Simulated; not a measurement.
# Rb3NbO8: a trial structure relaxed, part 2 of 2

Where does Rb3NbO8 go from the start given, structure listed in a database for this formula (I-42m, No. 121)?

DFT PBE, scalar-relativistic, plane waves, PAW. Earlier steps stand in the parts before.

### 3 Full relaxation

input.yaml

```yaml
crystal:
  lattice:
    - [-3.5589055316, 3.5589055316, 3.983012859]
    - [3.5589055316, -3.5589055316, 3.983012859]
    - [3.5589055316, 3.5589055316, -3.983012859]
  atoms:
    - { symbol: Rb, position: [0.5, 0.5, 0.0] }
    - { symbol: Rb, position: [0.25, 0.75, 0.5] }
    - { symbol: Rb, position: [0.75, 0.25, 0.5] }
    - { symbol: Nb, position: [0.0, 0.0, 0.0] }
    - { symbol: O, position: [0.95066653, 0.67625206, 0.0] }
    - { symbol: O, position: [0.32374794, 0.32374794, 0.27441447] }
    - { symbol: O, position: [0.04933347, 0.04933347, 0.72558553] }
    - { symbol: O, position: [0.67625206, 0.95066653, 0.0] }
    - { symbol: O, position: [0.77340081, 0.18611482, 0.0] }
    - { symbol: O, position: [0.81388518, 0.81388518, 0.58728599] }
    - { symbol: O, position: [0.22659919, 0.22659919, 0.41271401] }
    - { symbol: O, position: [0.18611482, 0.77340081, 0.0] }
basis:
  ecutwfc: 420
kpoints:
  mp_grid: { grid: [6, 6, 6] }
hamiltonian:
  xc: pbe
scf:
  occupations: { method: gaussian, width: 0.02 }
output:
  forces: true
  stress: true
  eigenvalues: true
relax:
  adjacent_minimum: "off"
  f_tol: 0.01
  max_steps: 80
  cell: { stress_tol: 0.05 }
```

On the command line:

```sh
$ dft run input.yaml --threads 1 --pin off --max-ram 2560MiB --backend cpu --events-out ev --progress --plain --runs-dir out
```

The log of the run:

```text
Warning: RAYON_NUM_THREADS=1 ignored (pool sized by the plan → 1); use --threads N
[... 10 set-up lines as earlier in the session ...]
Crystal: 12 atoms, lattice volume = 201.792 Å³
Basis set: ecut = 420 eV, 3945 PW (Γ), exchange–correlation on 90×90×90 points (8 copies of the dense FFT grid, shifted against one another)
Bands: 56, of which v1, the nominal top of the filled ones, is band 44 counted from 1 (43 counted from 0)
[... 2 set-up lines as earlier in the session ...]
k-points: 30 of 216 (time reversal used)
[... 10 set-up lines as earlier in the session ...]
SCF iter   1: F=—  HF=-18890.725750 eV  |F-HF|=—  |Δ(HF+E_count)|=         —  Δρ=5.74e-3  dr2=3.87e-2  ethr=1.77e-3  ⟨swp⟩=6.0  Hψ=6515  notcnv=0  defer=17
preconditioner: auto → Resta (q_TF=auto, 2.376 Å⁻¹)  ε∞=4.0  [insulator: Δε(μ)=2.676 eV  Ē_g=12.885 eV  σ=0.020 eV  W_gap=1.00  n_scr=50 (ndim 8)  ℏωp=22.5 eV  f_vac=0.087  D(μ)=0.00/eV (n_scr^D=0)  ε∞_Penn≈4.0]
SCF iter   2: F=—  HF=-18890.731379 eV  |F-HF|=—  |Δ(HF+E_count)|=   5.63e-3  Δρ=2.64e-3  dr2=6.41e-3  ethr=4.39e-5  ⟨swp⟩=3.0  Hψ=3880  notcnv=0  defer=196
SCF iter   3: F=—  HF=-18890.732643 eV  |F-HF|=—  |Δ(HF+E_count)|=   1.26e-3  Δρ=1.39e-3  dr2=1.59e-3  ethr=7.29e-6  ⟨swp⟩=2.0  Hψ=2248  notcnv=0  defer=196
SCF iter   4: F=—  HF=-18890.733665 eV  |F-HF|=—  |Δ(HF+E_count)|=   1.02e-3  Δρ=8.76e-4  dr2=9.23e-4  ethr=1.80e-6  ⟨swp⟩=2.0  Hψ=2090  notcnv=0  defer=196
SCF iter   5: F=—  HF=-18890.733753 eV  |F-HF|=—  |Δ(HF+E_count)|=   8.85e-5  Δρ=1.70e-4  dr2=6.36e-5  ethr=1.05e-6  ⟨swp⟩=2.0  Hψ=2029  notcnv=0  defer=196
SCF iter   6: F=—  HF=-18890.733976 eV  |F-HF|=—  |Δ(HF+E_count)|=   2.22e-4  Δρ=5.12e-5  dr2=7.74e-6  ethr=7.23e-8  ⟨swp⟩=2.0  Hψ=2304  notcnv=0  defer=196
SCF iter   7: F=—  HF=-18890.733978 eV  |F-HF|=—  |Δ(HF+E_count)|=   1.96e-6  Δρ=1.10e-5  dr2=3.17e-7  ethr=8.80e-9  ⟨swp⟩=2.0  Hψ=2354  notcnv=0  defer=196
SCF iter   8: F=-18890.733978 eV  HF=-18890.733978 eV  |F-HF|=2.53e-8  |Δ(HF+E_count)|=   2.14e-7  Δρ=3.02e-6  dr2=2.17e-8  ethr=1.14e-10  ⟨swp⟩=10.9  Hψ=8158  notcnv=0
SCF 1 converged in 8 iterations: F = -18890.733978 eV  dr2 = 2.17e-8
relax step   1: F+E_penalty+E_count = -18890.73397781 eV  Δ(F+E_penalty+E_count) = +0.000e0 eV  max|allowed force component| = 2.306e-1 eV/Å  Δτ_max = 0.0000 Å  P = +0.622 GPa  Ω = 201.792 Å³  (8 SCF iters, dr2 threshold 1.00e-7 eV, accepted)
Crystal: 12 atoms, lattice volume = 220.730 Å³
Basis set: ecut = 420 eV, 4317 PW (Γ), exchange–correlation on 90×90×90 points (8 copies of the dense FFT grid, shifted against one another)
Initial density: handed on by an earlier stage of this run
Initial wavefunctions: those handed on with the density
iter 1 solved again at ethr=3.87e-4 eV; its pass at ethr=3.10e-3 eV (dr2=3.41e-1 eV) is discarded
SCF iter   1: F=—  HF=-18890.752092 eV  |F-HF|=—  |Δ(HF+E_count)|=         —  Δρ=2.27e-2  dr2=3.42e-1  ethr=3.87e-4  ⟨swp⟩=2.8  Hψ=7134  notcnv=0
preconditioner: auto → Resta (q_TF=auto, 2.341 Å⁻¹)  ε∞=3.8  [insulator: Δε(μ)=2.801 eV  Ē_g=12.879 eV  σ=0.020 eV  W_gap=1.00  n_scr=50 (ndim 8)  ℏωp=21.5 eV  f_vac=0.136  D(μ)=0.00/eV (n_scr^D=0)  ε∞_Penn≈3.8]
SCF iter   2: F=—  HF=-18890.693739 eV  |F-HF|=—  |Δ(HF+E_count)|=   5.84e-2  Δρ=1.03e-2  dr2=7.24e-2  ethr=3.87e-4  ⟨swp⟩=3.3  Hψ=2913  notcnv=0
SCF iter   3: F=—  HF=-18890.693297 eV  |F-HF|=—  |Δ(HF+E_count)|=   4.41e-4  Δρ=4.10e-3  dr2=2.96e-2  ethr=8.23e-5  ⟨swp⟩=3.1  Hψ=2815  notcnv=0
SCF iter   4: F=—  HF=-18890.688428 eV  |F-HF|=—  |Δ(HF+E_count)|=   4.87e-3  Δρ=1.24e-3  dr2=2.43e-3  ethr=3.36e-5  ⟨swp⟩=2.3  Hψ=2645  notcnv=0
SCF iter   5: F=—  HF=-18890.688452 eV  |F-HF|=—  |Δ(HF+E_count)|=   2.37e-5  Δρ=6.04e-4  dr2=8.70e-4  ethr=2.76e-6  ⟨swp⟩=2.0  Hψ=2552  notcnv=0
SCF iter   6: F=—  HF=-18890.688578 eV  |F-HF|=—  |Δ(HF+E_count)|=   1.26e-4  Δρ=1.90e-4  dr2=6.63e-5  ethr=9.89e-7  ⟨swp⟩=2.0  Hψ=2169  notcnv=0
SCF iter   7: F=—  HF=-18890.688615 eV  |F-HF|=—  |Δ(HF+E_count)|=   3.68e-5  Δρ=3.63e-5  dr2=3.73e-6  ethr=7.54e-8  ⟨swp⟩=2.0  Hψ=2365  notcnv=0
SCF iter   8: F=-18890.688619 eV  HF=-18890.688619 eV  |F-HF|=3.39e-7  |Δ(HF+E_count)|=   4.11e-6  Δρ=7.51e-6  dr2=2.23e-7  ethr=1.36e-9  ⟨swp⟩=7.1  Hψ=7605  notcnv=0
SCF 2 converged in 8 iterations: F = -18890.688619 eV  dr2 = 2.23e-7
relax step   2: F+E_penalty+E_count = -18890.68861918 eV  Δ(F+E_penalty+E_count) = +4.536e-2 eV  max|allowed force component| = 1.321e-1 eV/Å  Δτ_max = 0.0770 Å  P = -1.004 GPa  Ω = 220.730 Å³  energy of the carried Pulay correction = -5.551e-2 eV  (8 SCF iters, dr2 threshold 1.20e-6 eV, accepted)
Crystal: 12 atoms, lattice volume = 211.590 Å³
Basis set: ecut = 420 eV, 4117 PW (Γ), exchange–correlation on 90×90×90 points (8 copies of the dense FFT grid, shifted against one another)
iter 1 solved again at ethr=7.53e-5 eV; its pass at ethr=3.10e-3 eV (dr2=6.62e-2 eV) is discarded
SCF iter   1: F=—  HF=-18890.781764 eV  |F-HF|=—  |Δ(HF+E_count)|=         —  Δρ=1.02e-2  dr2=6.65e-2  ethr=7.53e-5  ⟨swp⟩=3.3  Hψ=6786  notcnv=0
preconditioner: auto → Resta (q_TF=auto, 2.357 Å⁻¹)  ε∞=3.9  [insulator: Δε(μ)=2.833 eV  Ē_g=12.937 eV  σ=0.020 eV  W_gap=1.00  n_scr=50 (ndim 8)  ℏωp=22.0 eV  f_vac=0.106  D(μ)=0.00/eV (n_scr^D=0)  ε∞_Penn≈3.9]
SCF iter   2: F=—  HF=-18890.770268 eV  |F-HF|=—  |Δ(HF+E_count)|=   1.15e-2  Δρ=4.79e-3  dr2=1.47e-2  ethr=7.53e-5  ⟨swp⟩=3.1  Hψ=2746  notcnv=0
SCF iter   3: F=—  HF=-18890.769939 eV  |F-HF|=—  |Δ(HF+E_count)|=   3.29e-4  Δρ=2.02e-3  dr2=6.60e-3  ethr=1.67e-5  ⟨swp⟩=2.8  Hψ=2681  notcnv=0
SCF iter   4: F=—  HF=-18890.768807 eV  |F-HF|=—  |Δ(HF+E_count)|=   1.13e-3  Δρ=5.37e-4  dr2=4.50e-4  ethr=7.50e-6  ⟨swp⟩=2.0  Hψ=2610  notcnv=0
SCF iter   5: F=—  HF=-18890.769015 eV  |F-HF|=—  |Δ(HF+E_count)|=   2.08e-4  Δρ=2.54e-4  dr2=1.49e-4  ethr=5.11e-7  ⟨swp⟩=2.0  Hψ=2280  notcnv=0
SCF iter   6: F=—  HF=-18890.768999 eV  |F-HF|=—  |Δ(HF+E_count)|=   1.62e-5  Δρ=8.77e-5  dr2=1.24e-5  ethr=1.69e-7  ⟨swp⟩=2.0  Hψ=2157  notcnv=0
SCF iter   7: F=-18890.769006 eV  HF=-18890.769005 eV  |F-HF|=7.73e-7  |Δ(HF+E_count)|=   6.38e-6  Δρ=1.74e-5  dr2=7.99e-7  ethr=1.36e-9  ⟨swp⟩=6.7  Hψ=8295  notcnv=0
SCF 3 converged in 7 iterations: F = -18890.769006 eV  dr2 = 7.99e-7
relax step   3: F+E_penalty+E_count = -18890.76900588 eV  Δ(F+E_penalty+E_count) = -8.039e-2 eV  max|allowed force component| = 3.452e-2 eV/Å  Δτ_max = 0.0344 Å  P = -0.126 GPa  Ω = 211.590 Å³  energy of the carried Pulay correction = -2.935e-2 eV  (7 SCF iters, dr2 threshold 1.20e-6 eV, accepted)
[... 11 lines left out ...]
relax step   4: F+E_penalty+E_count = -18890.77131689 eV  Δ(F+E_penalty+E_count) = -2.311e-3 eV  max|allowed force component| = 1.777e-2 eV/Å  Δτ_max = 0.0045 Å  P = -0.000 GPa  Ω = 211.146 Å³  energy of the carried Pulay correction = -2.805e-2 eV  (6 SCF iters, dr2 threshold 7.81e-8 eV, accepted)
[... 12 lines left out ...]
relax step   5: F+E_penalty+E_count = -18890.77104064 eV  Δ(F+E_penalty+E_count) = +2.762e-4 eV  max|allowed force component| = 8.343e-4 eV/Å  Δτ_max = 0.0040 Å  P = +0.012 GPa  Ω = 211.311 Å³  energy of the carried Pulay correction = -2.853e-2 eV  (7 SCF iters, dr2 threshold 1.97e-8 eV, accepted)
[... 11 lines left out ...]
relax step   6: F+E_penalty+E_count = -18890.80487947 eV  Δ(F+E_penalty+E_count) = -3.384e-2 eV  max|allowed force component| = 3.125e-3 eV/Å  Δτ_max = 0.0000 Å  P = +0.279 GPa  Ω = 211.311 Å³  stress off target by 2.81e-1 GPa  SCF on the basis re-selected at this cell (its energy is not comparable with the rows above)  (7 SCF iters)
[... 13 lines left out ...]
relax step   7: F+E_penalty+E_count = -18890.80093345 eV  Δ(F+E_penalty+E_count) = +3.946e-3 eV  max|allowed force component| = 4.470e-2 eV/Å  Δτ_max = 0.0055 Å  P = -0.071 GPa  Ω = 213.259 Å³  energy of the carried Pulay correction = -5.349e-3 eV  (7 SCF iters, dr2 threshold 1.97e-7 eV, accepted)
[... 11 lines left out ...]
relax step   8: F+E_penalty+E_count = -18890.80088960 eV  Δ(F+E_penalty+E_count) = +4.385e-5 eV  max|allowed force component| = 2.046e-3 eV/Å  Δτ_max = 0.0040 Å  P = +0.005 GPa  Ω = 213.346 Å³  energy of the carried Pulay correction = -5.698e-3 eV  (6 SCF iters, dr2 threshold 1.25e-7 eV, accepted)
iter 1 solved again at ethr=1.77e-7 eV; its pass at ethr=3.10e-3 eV (dr2=1.56e-4 eV) is discarded
SCF iter   1: F=—  HF=-18890.806171 eV  |F-HF|=—  |Δ(HF+E_count)|=         —  Δρ=9.63e-5  dr2=1.64e-6  ethr=1.77e-7  ⟨swp⟩=3.4  Hψ=11688  notcnv=0
preconditioner: auto → Resta (q_TF=auto, 2.354 Å⁻¹)  ε∞=3.9  [insulator: Δε(μ)=2.813 eV  Ē_g=12.915 eV  σ=0.020 eV  W_gap=1.00  n_scr=50 (ndim 8)  ℏωp=21.9 eV  f_vac=0.113  D(μ)=0.00/eV (n_scr^D=0)  ε∞_Penn≈3.9]
SCF iter   2: F=—  HF=-18890.806420 eV  |F-HF|=—  |Δ(HF+E_count)|=   2.48e-4  Δρ=4.73e-5  dr2=4.59e-7  ethr=1.86e-9  ⟨swp⟩=2.0  Hψ=2916  notcnv=0
SCF iter   3: F=—  HF=-18890.806509 eV  |F-HF|=—  |Δ(HF+E_count)|=   8.98e-5  Δρ=1.64e-5  dr2=9.21e-8  ethr=5.21e-10  ⟨swp⟩=2.0  Hψ=2456  notcnv=0
SCF iter   4: F=—  HF=-18890.806520 eV  |F-HF|=—  |Δ(HF+E_count)|=   1.03e-5  Δρ=1.93e-6  dr2=3.33e-9  ethr=1.05e-10  ⟨swp⟩=2.1  Hψ=2497  notcnv=0
SCF iter   5: F=—  HF=-18890.806520 eV  |F-HF|=—  |Δ(HF+E_count)|=   5.36e-8  Δρ=5.71e-7  dr2=6.46e-10  ethr=3.78e-12  ⟨swp⟩=2.0  Hψ=2400  notcnv=0
SCF iter   6: F=—  HF=-18890.806520 eV  |F-HF|=—  |Δ(HF+E_count)|=   2.89e-9  Δρ=4.33e-7  dr2=3.57e-10  ethr=1.00e-12  ⟨swp⟩=2.0  Hψ=2293  notcnv=0
SCF iter   7: F=-18890.806520 eV  HF=-18890.806520 eV  |F-HF|=1.16e-10  |Δ(HF+E_count)|=  6.51e-10  Δρ=7.64e-8  dr2=7.94e-12  ethr=1.00e-12  ⟨swp⟩=2.9  Hψ=5883  notcnv=0
SCF 9 converged in 7 iterations: F = -18890.806520 eV  dr2 = 7.94e-12
relax step   9: F+E_penalty+E_count = -18890.80651966 eV  Δ(F+E_penalty+E_count) = -5.630e-3 eV  max|allowed force component| = 2.053e-3 eV/Å  Δτ_max = 0.0000 Å  P = +0.026 GPa  Ω = 213.346 Å³  stress off target by 3.48e-2 GPa  SCF on the basis re-selected at this cell (its energy is not comparable with the rows above)  (7 SCF iters)
basis re-selected at this cell: Δ(F+E_penalty+E_count) = -5.630e-3 eV, ΔP = +0.021 GPa vs the last step (what re-selecting the basis moved, of the pressure what is left beyond the Pulay correction that the steps carried, after the strain that the cell walked since its last selection, with what the two solves' SCF thresholds leave and, on support functions, any second-order correction that the steps lacked; it is no measure of the basis error at this ecutwfc). This SCF's stress stands 3.48e-2 GPa from its target on what of the cell is left free (relax.cell.stress_tol is 5.00e-2 GPa) and its largest allowed force component is 2.05e-3 eV/Å (relax.f_tol is 1.00e-2 eV/Å): within both
SCF converged after 7 iterations
Free energy (F): -18890.806520 eV
Harris-Foulkes:  -18890.806520 eV  (|F-HF|=1.16e-10)
Internal energy: -18890.806520 eV  (E = F + TS)
E sigma→0 (E₀):  -18890.806520 eV
Fermi energy:    6.240726 eV
--- Per-component energies (eV) ---
  E_band       = -611.128142
  E_kinetic    = 2361.198473
  E_local      = -7046.502103  (includes V_loc(G=0)·N_el)
  E_nonlocal   = 1018.996439
  E_hartree    = 2462.617632
  E_xc         = -1156.963699
  E_vxc        = -1375.509061  (∫ρ·V_xc dr)
  E_paw        = -12184.053130  (= ΣΔE_a)
  E_vpaw       = -494.566197  (= ΣTr[D̂ρ^β])
  E_aug_tail   = 0.019085  (compensation charges beyond the density's cutoff)
  E_ewald      = -4346.119217
  E_smearing   = -0.000000  (= −TS)
  E_closure    = 0.000000  (closes the sum)
  Σ components = -18890.806520   (vs F -18890.806520, Δ=0.00e0)
--- Forces (eV/Å), atoms counted from 1 ---
  atom   1  Rb     0.00000000     0.00000000    -0.00000000
  atom   2  Rb     0.00000000     0.00000000    -0.00000000
  atom   3  Rb    -0.00000000    -0.00000000    -0.00000000
  atom   4  Nb     0.00000000     0.00000000     0.00000000
  atom   5  O     -0.00176398     0.00176398    -0.00205280
  atom   6  O      0.00176398     0.00176398     0.00205280
  atom   7  O     -0.00176398    -0.00176398     0.00205280
  atom   8  O      0.00176398    -0.00176398    -0.00205280
  atom   9  O     -0.00045922     0.00045922     0.00112300
  atom  10  O      0.00045922     0.00045922    -0.00112300
  atom  11  O     -0.00045922    -0.00045922    -0.00112300
  atom  12  O      0.00045922    -0.00045922     0.00112300
  max |Σ_I F_I| component: 1.56e-17 eV/Å
--- Stress (GPa, compression-positive) ---
        0.021375      -0.000000       0.000000
       -0.000000       0.021375       0.000000
       -0.000000       0.000000       0.034755
  P = ⅓ Tr σ = 0.0258 GPa (0.258 kbar)
--- Band table (eV; the first three rows and the last of 30) ---
  k-point 0: bands = ["-50.3154", "-26.7222", "-26.7222", "-26.3983", "-20.9001", "-20.4582", "-20.4269", "-16.3104", "-16.0202", "-15.7375", "-15.7375", "-9.9533", "-9.8506", "-9.8506", "-9.7758", "-5.0757", "-5.0221", "-5.0221", "-4.8736", "-4.6092", "-4.6092", "-4.4819", "-4.4819", "-4.4750", "-1.1076", "-0.8423", "-0.3975", "-0.3975", "-0.2852", "-0.2040", "-0.1590", "0.7330", "0.7330", "0.9445", "0.9445", "1.3945", "2.4549", "3.4024", "3.4024", "3.4094", "4.5300", "4.5848", "4.5848", "4.6375", "7.8619", "8.7288", "8.8105", "8.8105", "8.9055", "9.2828", "9.8703", "9.8703", "10.4691", "10.6284", "11.9205", "11.9862"]
  k-point 1: bands = ["-50.3154", "-26.7222", "-26.7222", "-26.3983", "-20.8993", "-20.4566", "-20.4282", "-16.3155", "-16.0204", "-15.7381", "-15.7345", "-9.9787", "-9.8460", "-9.8381", "-9.7575", "-5.0924", "-5.0288", "-5.0111", "-4.8394", "-4.6175", "-4.6032", "-4.5104", "-4.4884", "-4.4721", "-1.0846", "-0.7958", "-0.5131", "-0.4085", "-0.1845", "-0.1814", "-0.1520", "0.6951", "0.7311", "0.8693", "0.8901", "1.4563", "2.4756", "3.3301", "3.3955", "3.4386", "4.4889", "4.5533", "4.6175", "4.6875", "7.8816", "8.5786", "8.8115", "8.8321", "8.9999", "9.5546", "9.8414", "9.8823", "10.5265", "10.6595", "11.7723", "11.9882"]
  k-point 2: bands = ["-50.3154", "-26.7224", "-26.7222", "-26.3984", "-20.8979", "-20.4534", "-20.4308", "-16.3249", "-16.0193", "-15.7416", "-15.7285", "-10.0061", "-9.8366", "-9.8345", "-9.7254", "-5.0903", "-5.0315", "-5.0141", "-4.7764", "-4.6456", "-4.5811", "-4.5603", "-4.4922", "-4.4764", "-1.0469", "-0.7261", "-0.6395", "-0.4253", "-0.1530", "-0.1501", "-0.1004", "0.6210", "0.7217", "0.7418", "0.8070", "1.5486", "2.4873", "3.3185", "3.3851", "3.4804", "4.4384", "4.5050", "4.6563", "4.7834", "7.9151", "8.3891", "8.8037", "8.8718", "9.1086", "9.7841", "9.9204", "10.1136", "10.4604", "10.6651", "11.6659", "12.0814"]
  k-point 29: bands = ["-50.3154", "-26.7224", "-26.7224", "-26.3985", "-20.8966", "-20.4456", "-20.4370", "-16.3115", "-15.9921", "-15.7642", "-15.7642", "-10.0431", "-9.8662", "-9.7187", "-9.7187", "-5.1127", "-5.1127", "-5.0377", "-4.7681", "-4.5954", "-4.5954", "-4.5005", "-4.4737", "-4.4737", "-1.0653", "-0.6053", "-0.6053", "-0.5494", "-0.4561", "-0.2435", "-0.1238", "0.7966", "0.7966", "0.8623", "0.8623", "1.3971", "2.3680", "3.4492", "3.4492", "3.4870", "4.5418", "4.5418", "4.6627", "4.6987", "7.6471", "8.2984", "8.3184", "9.2906", "9.2906", "10.0534", "10.0534", "10.1358", "10.6994", "10.9113", "11.7581", "12.4378"]
--- Relaxed structure (7 steps of the walk, 7 accepted, 2 SCFs on fresh bases) ---
  F+E_penalty+E_count = -18890.80651966 eV   max|allowed force component| = 2.053e-3 eV/Å   (the final SCF, on the basis selected at the relaxed cell)
  cell:  # Å, volume = 213.3464 Å³
    - [-3.591049417582562, 3.591049417582562, 4.136019606187994]
    - [3.591049417582562, -3.591049417582562, 4.136019606187994]
    - [3.591049417582562, 3.591049417582562, -4.136019606187994]
  atoms:
    - { symbol: Rb, position: [0.5, 0.5, 3.478028481688266e-19] }
    - { symbol: Rb, position: [0.25000000000000006, 0.75, 0.5] }
    - { symbol: Rb, position: [0.75, 0.25000000000000006, 0.5] }
    - { symbol: Nb, position: [-6.982370889558068e-20, 8.757612020272257e-20, 3.478028481688307e-19] }
    - { symbol: O, position: [0.9543261429085393, 0.685533183305549, 0.0] }
    - { symbol: O, position: [0.314466816694451, 0.314466816694451, 0.2687929596029904] }
    - { symbol: O, position: [0.045673857091460546, 0.045673857091460546, 0.7312070403970097] }
    - { symbol: O, position: [0.685533183305549, 0.9543261429085393, 0.0] }
    - { symbol: O, position: [0.7760354835124846, 0.18295868542881355, 0.0] }
    - { symbol: O, position: [0.8170413145711866, 0.8170413145711866, 0.5930767980836711] }
    - { symbol: O, position: [0.22396451648751553, 0.22396451648751553, 0.40692320191632914] }
    - { symbol: O, position: [0.18295868542881355, 0.7760354835124846, 0.0] }
```

Run time: 4.3 min. Hardware: 1 thread of Arm Neoverse V2, shared host; peak memory 0.57 GiB.

The steps of the relaxation:

| step | energy from step 1 (eV/cell) | largest force component (eV/Å) | pressure (GPa) | volume (Å³) |
| --- | --- | --- | --- | --- |
| 1 | 0.0000 | 0.2306 | 0.62 | 201.79 |
| 2 | 0.0454 | 0.1321 | -1.00 | 220.73 |
| 3 | -0.0350 | 0.0345 | -0.13 | 211.59 |
| 4 | -0.0373 | 0.0178 | 0.00 | 211.15 |
| 5 | -0.0371 | 0.0008 | 0.01 | 211.31 |
| 6 | -0.0709 | 0.0031 | 0.28 | 211.31 |
| 7 | -0.0670 | 0.0447 | -0.07 | 213.26 |
| 8 | -0.0669 | 0.0020 | 0.00 | 213.35 |
| 9 | -0.0725 | 0.0021 | 0.03 | 213.35 |

Step 1 is the start. Steps 6, 9 each repeat the geometry before them on a plane-wave basis chosen anew, so the energy can jump there without any move. The walk judges its steps with a correction for the finite basis (Pulay term) that this column leaves out, so accepted steps can climb here and lower ones be refused.

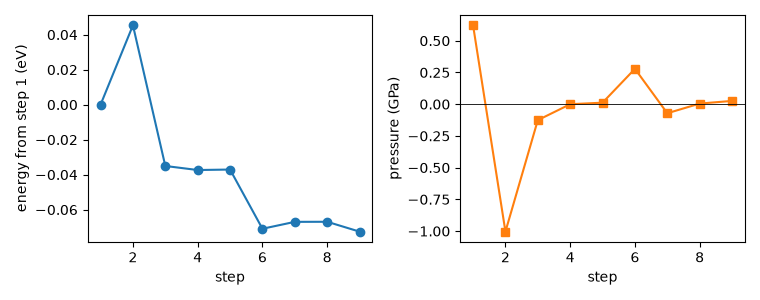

Energy and pressure along the relaxation.

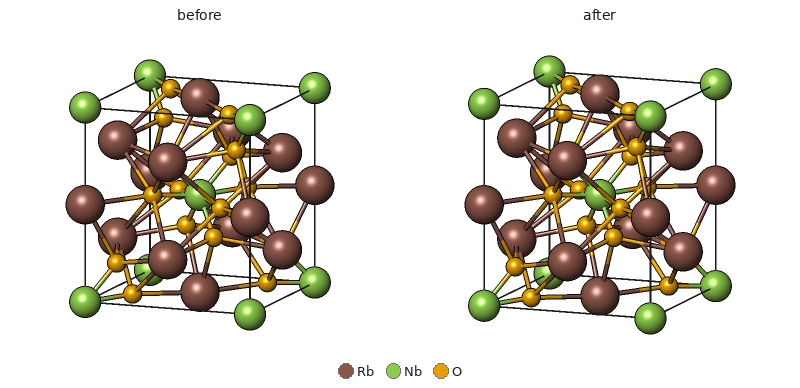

The structure before (left) and after (right) the relaxation, drawn at the same scale.

Lengths and angles in the start's conventional setting:

|  | before | after | change |
| --- | --- | --- | --- |
| a (Å) | 7.118 | 7.182 | +0.9 % |
| b (Å) | 7.118 | 7.182 | +0.9 % |
| c (Å) | 7.966 | 8.272 | +3.8 % |
| volume (Å³/atom) | 16.82 | 17.78 | +5.7 % |
| shortest distance (Å) | 1.496 | 1.495 | -0.1 % |
| space group (0.01 Å) | I-42m | I-42m | same |

The run keeps the 8 symmetry operations of the start, so it could not have lowered the symmetry.

### 4 Results

What follows sums up all 2 parts. Changes of volume or cell count from the first structure of part 1.

Formation energies count from the elements, computed with the same settings in runs not shown here.

| quantity | value |
| --- | --- |
| cell (conventional) | a = 7.182 Å, b = 7.182 Å, c = 8.272 Å, α = 90.00°, β = 90.00°, γ = 90.00° |
| space group | I-42m (No. 121) |
| volume | 17.78 Å³/atom |
| gap on the mesh | 2.81 eV |
| formation energy from the elements | -1.394 eV/atom |

**Reading.** The space group stayed I-42m, and from the first guess the volume went from 16.82 to 17.78 Å³/atom. With -1.39 eV/atom it lies under the elements, which doesn't yet make it stable against other compounds of them.

These are semilocal Kohn-Sham gaps, which aren't the measured quantity. Such gaps usually fall short of the measured ones.
